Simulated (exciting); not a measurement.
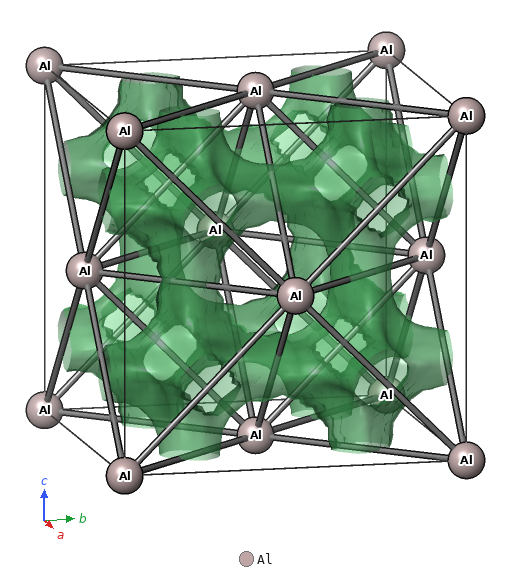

Al. Isosurface of the ELF at 0.55 (green), seen slightly off an axis. Core shells and regions of very low density are left out. Sticks mark near contacts.

Space group Fm-3m.

Theory: Kohn-Sham DFT of a periodic cell, PBE, all-electron LAPW+lo, shipped species files (exciting sodium).

The calculation treats all electrons.

```
CELL_PARAMETERS angstrom
4.04961 0.00000 0.00000
0.00000 4.04961 0.00000
0.00000 0.00000 4.04961
ATOMIC_POSITIONS crystal
Al 0.00000 0.00000 0.00000
Al 0.50000 0.50000 0.00000
Al 0.50000 0.00000 0.50000
Al 0.00000 0.50000 0.50000
```

Describe the localisation domains.

At this value the surface marks out one network that runs through the whole crystal, counted in one cell of 4 atoms. Regions shared between cells count once. There are no localised bonds or lone pairs at this value.

Values along the shortest contacts:
Al–Al (2.86 Å): the ELF reaches about 0.60 near the midpoint.

The PBE single point behind this took 18 s of wall time on one thread of Arm Neoverse V1. Launch command: `OMP_NUM_THREADS=1 exciting_smp`. The host was shared with other jobs, which can slow a run.
